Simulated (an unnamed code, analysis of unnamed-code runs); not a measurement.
## MgO (Fm-3m):O_i (−2), local modes and isotope shifts

Aim: the vibrational modes that O_i brings to MgO (Fm-3m) at charge −2. Model: a cell of 54 host atoms with 1 O put in, relaxed beforehand.

Calculated with the unnamed code; plane-wave PAW DFT, PBEsol; finite-displacement force constants among the atoms nearest to a defect, the others at rest; PAW set soft_1.

### 1. The structure

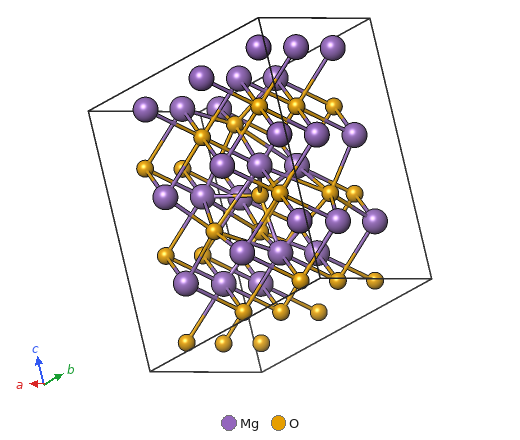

The cell as given, slightly off an axis (magnesium purple, oxygen orange). Bonds to atoms that aren't drawn are left out.

The cell holds 55 atoms: 27 Mg and 28 O. Cell: a = 8.941 Å, b = 8.941 Å, c = 8.941 Å, α = 60.0°, β = 60.0°, γ = 60.0°. It derives from MgO (space group Fm-3m). Nearest the centre at fractional (0.250, 0.250, 0.917): O55 at 0.01 Å, Mg7 at 1.83 Å, Mg25 at 1.83 Å, Mg19 at 1.83 Å, Mg29 at 1.84 Å, O2 at 2.25 Å, O12 at 2.25 Å, O6 at 2.26 Å. The cell carries charge −2.

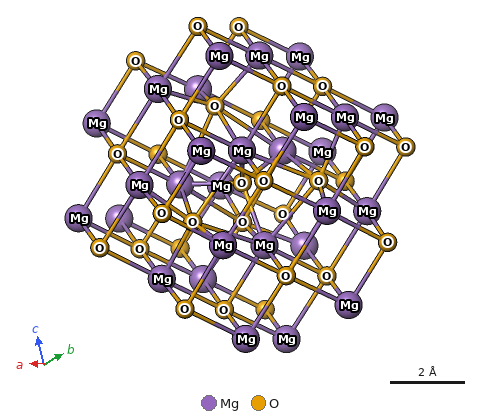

The atoms within 5 Å of the centre.

The cell's shortest repeat is 8.9 Å.

### 2. Vibrational modes, charge −2

Forces under small displacements give the force constants. A mode that lives on the defect needs only the atoms around it, at up to six displacements each.

The 9 atoms nearest to the defect's starting centre are displaced in turn, the others stay at rest.

Input file phon.qm2/input.yaml:

```yaml
crystal:
  lattice:
    - [0.0, 6.32229854, 6.32229854]
    - [6.32229854, 0.0, 6.32229854]
    - [6.32229854, 6.32229854, 0.0]
  atoms:
    - { symbol: Mg, position: [-0.00010772892, -0.0008897593, -0.00326194667] }
    - { symbol: O, position: [0.14793613806, 0.14700368518, 0.22468702028] }
    - { symbol: Mg, position: [1.229151e-05, -0.00076872275, 0.33681769531] }
    - { symbol: O, position: [0.16960626642, 0.16879152753, 0.49714728901] }
    - { symbol: Mg, position: [0.00076864693, -9.018351e-05, 0.66605846573] }
    - { symbol: O, position: [0.14768217272, 0.14684126539, 0.81320965526] }
    - { symbol: Mg, position: [-0.00037278678, 0.33359012902, -0.00039591202] }
    - { symbol: O, position: [0.1670381521, 0.50125126987, 0.16734270733] }
    - { symbol: Mg, position: [4.062572e-05, 0.33055299617, 0.33680095653] }
    - { symbol: O, position: [0.1670592832, 0.50125575526, 0.49706900512] }
    - { symbol: Mg, position: [1.659412e-05, 0.33054617395, 0.66530281781] }
    - { symbol: O, position: [0.14785426309, 0.5587134231, 0.81305809964] }
    - { symbol: Mg, position: [4.34555e-06, 0.67071150067, -0.00333618791] }
    - { symbol: O, position: [0.16701413569, 0.8309444934, 0.16737781791] }
    - { symbol: Mg, position: [0.00234140274, 0.66605208027, 0.33214602315] }
    - { symbol: O, position: [0.16958295639, 0.83108689358, 0.49713286699] }
    - { symbol: Mg, position: [5.4743e-07, 0.67077907469, 0.66526137751] }
    - { symbol: O, position: [0.16960558628, 0.83099994884, 0.83490376192] }
    - { symbol: Mg, position: [0.33416886558, -0.00094963359, -0.0003205996] }
    - { symbol: O, position: [0.50204930333, 0.16623683994, 0.16735502738] }
    - { symbol: Mg, position: [0.33141730576, -0.00081150194, 0.33682915115] }
    - { symbol: O, position: [0.50204185459, 0.16626431417, 0.49707795337] }
    - { symbol: Mg, position: [0.33137510647, -0.00079253215, 0.66529603253] }
    - { symbol: O, position: [0.55936295367, 0.1471685424, 0.81313397608] }
    - { symbol: Mg, position: [0.33433651428, 0.33348837667, -0.00045168525] }
    - { symbol: O, position: [0.50072228148, 0.49994336556, 0.16600382129] }
    - { symbol: Mg, position: [0.33273490203, 0.33193863753, 0.33398471903] }
    - { symbol: O, position: [0.50210099548, 0.50128876608, 0.49699289598] }
    - { symbol: Mg, position: [0.33442943901, 0.33374643164, 0.66495942954] }
    - { symbol: O, position: [0.5020651065, 0.50125910049, 0.83228750479] }
    - { symbol: Mg, position: [0.3327258984, 0.66789423011, -0.00197926943] }
    - { symbol: O, position: [0.50205949404, 0.83099112979, 0.16731512105] }
    - { symbol: Mg, position: [0.33272467943, 0.66795726701, 0.33398646215] }
    - { symbol: O, position: [0.50247571809, 0.83268046731, 0.49877281675] }
    - { symbol: Mg, position: [0.33141058196, 0.67075745737, 0.66528891977] }
    - { symbol: O, position: [0.50206103349, 0.83097885928, 0.83232086338] }
    - { symbol: Mg, position: [0.67148241174, -0.00078862833, -0.00332519787] }
    - { symbol: O, position: [0.83172555061, 0.16623619739, 0.1673731612] }
    - { symbol: Mg, position: [0.66683642165, 0.00154583876, 0.33218774344] }
    - { symbol: O, position: [0.83190098447, 0.16878277077, 0.49715510332] }
    - { symbol: Mg, position: [0.67150504814, -0.00073935576, 0.66532892616] }
    - { symbol: O, position: [0.83181448672, 0.16880351985, 0.83488262691] }
    - { symbol: Mg, position: [0.66867134929, 0.33193902225, -0.00199126995] }
    - { symbol: O, position: [0.83177211501, 0.50124776266, 0.16732548334] }
    - { symbol: Mg, position: [0.66872254678, 0.33196178876, 0.33397865414] }
    - { symbol: O, position: [0.83349948752, 0.50170787849, 0.49874996848] }
    - { symbol: Mg, position: [0.67159273416, 0.33061338982, 0.66526694917] }
    - { symbol: O, position: [0.83172712452, 0.50127732598, 0.83232211119] }
    - { symbol: Mg, position: [0.66866417684, 0.66795754219, -0.00198521909] }
    - { symbol: O, position: [0.83344684723, 0.83266979588, 0.16778590665] }
    - { symbol: Mg, position: [0.66688466566, 0.6660675691, 0.33210435509] }
    - { symbol: O, position: [0.83345037143, 0.8326946097, 0.49874365385] }
    - { symbol: Mg, position: [0.66685531832, 0.6660866013, 0.6676055151] }
    - { symbol: O, position: [0.83184449828, 0.83111323763, 0.83486930985] }
    - { symbol: O, position: [0.25053117472, 0.24998440725, 0.91587957266] }
  host:
    repeats: [3, 3, 3]
    atoms:
      - { symbol: Mg, position: [0.0, 0.0, 0.0] }
      - { symbol: O, position: [0.5, 0.5, 0.5] }
total_charge: -2
basis:
  ecutwfc: 420
  xc_grid: 2
hamiltonian:
  xc: pbesol
  pseudopotentials: { kind: paw, paw: { folder: soft_1 }, xc_functional: pbe }
kpoints:
  mp_grid: { grid: [1, 1, 1] }
scf:
  occupations: { method: fermi_dirac, width: 0.01 }
  max_iter: 80
output: {}
checkpoint:
  read: "../qm2.relax_smeared.run"
  write: "../phon.qm2.run"
  compress: false
  write_wavefunctions: false
  write_every: 100000
phonons:
  supercell: [1, 1, 1]
  displaced_sites: [1, 5, 6, 11, 18, 23, 24, 28, 54]
```

Run with:

```
> dft run input.yaml --threads 4 --pin off --max-ram 7536MiB --backend cpu --events-out ev --progress --plain --runs-dir out
```

Numbers of over 12 decimals in the logs are rounded to 6 here.

Log:

```text
[... repeated set-up lines and file paths are left out, and long positions are rounded to six places ...]
Engine: dft, aarch64-unknown-linux-gnu
Pseudopotentials: kind: paw
Pseudopotential: Mg, paw, valence charge 10, recommended cutoff 420 eV (normal), soft_1/Mg.paw
Pseudopotential: O, paw, valence charge 6, recommended cutoff 420 eV (normal), soft_1/O.paw
Functional definition: PBEsol
  exchange = pbesol_x
  correlation = pbesol_c
Crystal: 55 atoms, lattice volume = 505.423 Å³
Basis set: ecut = 420 eV, 9841 PW (Γ), exchange–correlation on 120×120×120 points (8 copies of the dense FFT grid, shifted against one another)
Bands: 275, of which v1, the nominal top of the filled ones, is band 220 counted from 1 (219 counted from 0)
Symmetry: 1 space group operations
k-points: 1
Non-local potential: Mg, projectors of the file, l = 0: 3, l = 1: 2, l = 2: 1
Non-local potential: O, projectors of the file, l = 0: 2, l = 1: 2, l = 2: 1
PAW form: soft (Blöchl's): semilocal exchange-correlation on the pseudo side does not see the compensation charge
PAW frozen core: Mg, regenerated for the run's functional, and the local potential with it (the file was generated under x = pbe(κ = 0.804, μ = 0.219515), c = pbe(β = 0.066725))
PAW frozen core: O, regenerated for the run's functional, and the local potential with it (the file was generated under x = pbe(κ = 0.804, μ = 0.219515), c = pbe(β = 0.066725))
PAW one-centre angular grid: Mg, 110 points (default); XC on 64 Gauss nodes
PAW one-centre angular grid: O, 110 points (default); XC on 64 Gauss nodes
Initial density: read from a saved state, or passed on in memory by an earlier SCF of this step, an earlier step, the calling program or the single point that the run made first
Initial wavefunctions: those read from a saved state, or passed on in memory by an earlier step or the calling program
Functional: x = pbesol(κ = 0.804, μ = 0.123457), c = pbesol(β = 0.046)
SCF iter   1: F=—  HF=-67378.685615 eV  |F-HF|=—  |Δ(HF+E_count)|=         —  Δρ=2.40e-8  dr2=1.25e-12  ethr=1.00e-12  ⟨swp⟩=3.0  Hψ=678  notcnv=0
preconditioner: auto → Resta (q_TF=auto, 2.666 Å⁻¹)  ε∞=3.5  [insulator: Δε(μ)=2.163 eV  Ē_g=15.583 eV  σ=0.010 eV  W_gap=1.00  n_scr=168 (ndim 8)  ℏωp=24.7 eV  f_vac=0.000  D(μ)=0.00/eV (n_scr^D=0)  ε∞_Penn≈3.5]
iter 2 did not close the SCF: its close was put off for the readings that it lacked (scf_convergence_deferred on its scf_iter line)
SCF iter   2: F=-67378.685615 eV  HF=-67378.685615 eV  |F-HF|=1.46e-11  |Δ(HF+E_count)|=  1.46e-11  Δρ=1.26e-8  dr2=3.77e-13  ethr=1.00e-12  ⟨swp⟩=3.0  Hψ=599  notcnv=0
iter 3 did not close the SCF: its close was put off for the readings that it lacked (scf_convergence_deferred on its scf_iter line)
SCF iter   3: F=-67378.685615 eV  HF=-67378.685615 eV  |F-HF|=1.46e-11  |Δ(HF+E_count)|=  1.46e-11  Δρ=1.89e-9  dr2=2.12e-14  ethr=1.00e-12  ⟨swp⟩=2.0  Hψ=511  notcnv=0
iter 4 did not close the SCF: its close was put off for the readings that it lacked (scf_convergence_deferred on its scf_iter line)
SCF iter   4: F=-67378.685615 eV  HF=-67378.685615 eV  |F-HF|=2.91e-11  |Δ(HF+E_count)|=  1.46e-11  Δρ=4.43e-10  dr2=1.35e-15  ethr=1.00e-12  ⟨swp⟩=1.0  Hψ=508  notcnv=0
iter 5 did not close the SCF: its close was put off for the readings that it lacked (scf_convergence_deferred on its scf_iter line)
SCF iter   5: F=-67378.685615 eV  HF=-67378.685615 eV  |F-HF|=0.00e0  |Δ(HF+E_count)|=  1.46e-11  Δρ=1.35e-10  dr2=7.96e-17  ethr=1.00e-12  ⟨swp⟩=1.0  Hψ=508  notcnv=0
SCF iter   6: F=-67378.685615 eV  HF=-67378.685615 eV  |F-HF|=1.46e-11  |Δ(HF+E_count)|=  1.46e-11  Δρ=3.92e-11  dr2=8.09e-18  ethr=1.00e-12  ⟨swp⟩=1.0  Hψ=508  notcnv=0
SCF 1 converged in 6 iterations: F = -67378.685615 eV  dr2 = 8.09e-18
[...]
SCF 2 converged in 7 iterations: F = -67378.685566 eV  dr2 = 2.46e-12
[...]
SCF 8 converged in 7 iterations: F = -67378.685556 eV  dr2 = 2.13e-12
[...]
SCF 9 converged in 9 iterations: F = -67378.685570 eV  dr2 = 2.11e-14
[...]
SCF 10 converged in 7 iterations: F = -67378.685565 eV  dr2 = 2.53e-12
[...]
SCF 11 converged in 9 iterations: F = -67378.685561 eV  dr2 = 2.23e-14
[...]
SCF 12 converged in 7 iterations: F = -67378.685559 eV  dr2 = 2.33e-12
[...]
SCF 13 converged in 9 iterations: F = -67378.685567 eV  dr2 = 2.08e-14
[...]
SCF 14 converged in 7 iterations: F = -67378.685555 eV  dr2 = 2.23e-12
[...]
SCF 51 converged in 9 iterations: F = -67378.685584 eV  dr2 = 2.37e-15
[...]
SCF 52 converged in 7 iterations: F = -67378.685592 eV  dr2 = 3.69e-12
[...]
SCF 53 converged in 9 iterations: F = -67378.685563 eV  dr2 = 1.44e-15
[...]
SCF 54 converged in 7 iterations: F = -67378.685590 eV  dr2 = 3.80e-12
[...]
SCF 55 converged in 9 iterations: F = -67378.685565 eV  dr2 = 1.46e-15
SCF converged after 6 iterations
Free energy (F): -67378.685615 eV
Harris-Foulkes:  -67378.685615 eV  (|F-HF|=1.46e-11)
Internal energy: -67378.685615 eV  (E = F + TS)
E sigma→0 (E₀):  -67378.685615 eV
Fermi energy:    11.606768 eV
--- Per-component energies (eV) ---
  E_band       = -7813.196424
  E_kinetic    = 6785.876384
  E_local      = -46002.281386  (includes V_loc(G=0)·N_el)
  E_nonlocal   = 6749.365046
  E_hartree    = 15277.361339
  E_xc         = -2779.855613
  E_vxc        = -3581.187515  (∫ρ·V_xc dr)
  E_paw        = -12208.548128  (= ΣΔE_a)
  E_vpaw       = -2319.711831  (= ΣTr[D̂ρ^β])
  E_aug_tail   = 0.020202  (compensation charges beyond the density's cutoff)
  E_ewald      = -35203.200803
  E_core_change = 2.577344  (= ΣΔE_core)
  E_smearing   = -0.000000  (= −TS)
  E_closure    = -0.000000  (closes the sum)
  E_deformation_potential = -36.874718  (in the stress; not in F)
  Σ components = -67378.685615   (vs F -67378.685615, Δ=0.00e0)
--- Forces (eV/Å), atoms counted from 1 ---
  atom   1  Mg    -0.00009779     0.00042337     0.00134415
  atom   2  O     -0.00321277    -0.00473014     0.00120914
  [... 3 atoms left out ...]
  atom   6  O      0.00125208     0.00016428     0.00380146
  atom   7  Mg    -0.00258797     0.00594007     0.00498116
  [... 4 atoms left out ...]
  atom  12  O     -0.00282624     0.00081499    -0.00163836
  [... 6 atoms left out ...]
  atom  19  Mg     0.00179736    -0.00116256     0.00482215
  [... 4 atoms left out ...]
  atom  24  O      0.00181408    -0.00381205    -0.00397504
  atom  25  Mg    -0.00109934    -0.00121908    -0.00287233
  [... 3 atoms left out ...]
  atom  29  Mg     0.00245867     0.00529433    -0.00601027
  [... 14 atoms left out ...]
  atom  44  O     -0.00127355    -0.00104621    -0.00024662
  [... 10 atoms left out ...]
  atom  55  O      0.00006736     0.00381557     0.00264156
  max |Σ_I F_I| component: 1.41e-7 eV/Å
--- Band table (eV) ---
  k-point 0: bands = ["-64.2958", "-64.2932", "-64.2930", "-64.2927", [... 267 left out ...] "20.2856", "20.4763", "20.4769", "20.4775"]
--- Phonons: 54 displaced members + reference (amplitude 0.0025 Å, Σ member SCF iterations 435) ---
  symmetry images taken by strict's conditions (phonons.symmetry_images: auto; settled by no image being taken that strict refuses)
  force constants formed among 9 of 55 sites (O 1, O 5, Mg 6, O 11, Mg 18, O 23, Mg 24, Mg 28, O 54); the other 46 at rest. The modes move the named sites alone.
  the frequencies, the zero-point energy and the sums are of the block with the acoustic sum rule laid on its rows. Row sums over every site: 1.3e-4 eV/Å² at the most
  transpose residual: 5.2e-5 eV/Å²
  largest component of a force at the reference: 6.0e-3 eV/Å on a named site, 2.5e-3 eV/Å on a site at rest
  frequencies among the named sites at Γ of the cell (cm⁻¹): 203.42 203.57 203.78 221.64 221.90 222.29 250.85 251.09 316.90 317.13 317.26 502.35 502.41 502.47 514.43 514.70 514.88 515.30 535.28 535.43 538.32 538.50 538.56 624.53 819.17 819.50 819.79
  unstable modes among the named sites: 0
  frequencies as built, with no sum rule (cm⁻¹): 203.42 203.58 203.78 221.64 221.90 222.29 250.85 251.10 316.90 317.13 317.26 502.35 502.41 502.47 514.42 514.70 514.88 515.30 535.28 535.43 538.32 538.50 538.56 624.53 819.17 819.50 819.79
  zero-point energy: 0.747961 eV/cell   skipped modes (ω ≤ 0): 0
  not written: the harmonic force-constant file, the file of eigenvectors (these modes' are written with the force constants), the density of states and the dispersion, which are of every site
```

Wall time 2.5 min (4 threads of Arm Neoverse V2, shared host); peak memory 0.75 GiB.

The column dr2 measures how far the density is from self-consistency, as an energy; F and HF (Harris–Foulkes) agree once it is small.

Frequencies (cm⁻¹): 203, 204, 204, 222, 222, 222, 251, 251, 317, 317, 317, 502, 502, 502, 514, 515, 515, 515, 535, 535, 538, 538, 539, 625, 819, 820, 820.

The highest modes, neighbours within 0.3 cm⁻¹ together, with the atoms that hold the largest share of the mass-weighted motion:

```csv
mode (cm⁻¹),modes,mostly on,share
820,2,O55,0.66
819,1,O55,0.66
625,1,4 O atoms,0.80
538,3,4 O atoms,0.65
535,2,4 O atoms,0.93
515,1,4 Mg atoms,0.79
```

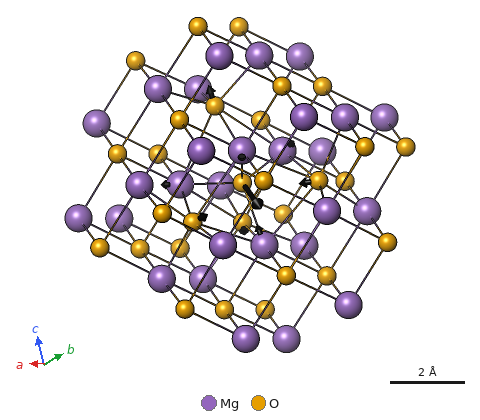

Displacements in the mode at 820 cm⁻¹; arrows are exaggerated.

The same force constants with one atom's mass changed (harmonic; one of equivalent atoms and modes; a selection: the three modes with most weight on each atom were tried, and rows pass where the shift fits the atom's share).

```csv
atom,mass (u),new mass (u),mode (cm⁻¹),with the new mass (cm⁻¹),old over new
Mg25,24.305,25.983,317,314,1.011
Mg7,24.305,25.983,317,313,1.011
Mg7,24.305,25.983,251,249,1.007
Mg7,24.305,25.983,222,219,1.014
O55,15.999,17.999,820,789,1.039
```

### 3. Outcome

```
atoms displaced      : 9
highest modes        : 820 (2 modes), 819, 625, 538 (3 modes) cm⁻¹
highest mode lies on : O55, share 0.66
```

The highest mode among the displaced atoms lies at 820 cm⁻¹, with a share of 0.66 on O55. More than 3 % above the host's highest zone-centre mode (692 cm⁻¹, from a linear-response run of the host's unit cell, which may be at another functional or a lower cutoff, so it is good to some per cent) lie 820 cm⁻¹ (2 modes, O55), 819 cm⁻¹ (O55). A mode above the host's spectrum can't spread into the crystal, and holding atoms can only lower the highest mode, so that one is local unless the host has higher modes off the zone centre. In the relaxed cell the nearest neighbours of O55 are Mg7 at 1.83 Å, Mg29 at 1.83 Å and Mg19 at 1.83 Å. Limits: harmonic modes at zero temperature, the far atoms held, one cell of 55 atoms sampled at the zone centre, and PBEsol's own bond lengths, which move frequencies by a few per cent.

[Logs are printed without paths, hosts, clocks, repeated set-up lines and the standing remarks that a program may print on its own settings, such as how far it seeks lower states.]

[Hosts, paths, dates, database ids (printed as entryN), source tags and the programs' standing remarks are cut or masked in the printed files.]

[For some hosts the program warned that the k-mesh of the response run may be too coarse for force constants and the static dielectric constant; such warnings are not shown here.]
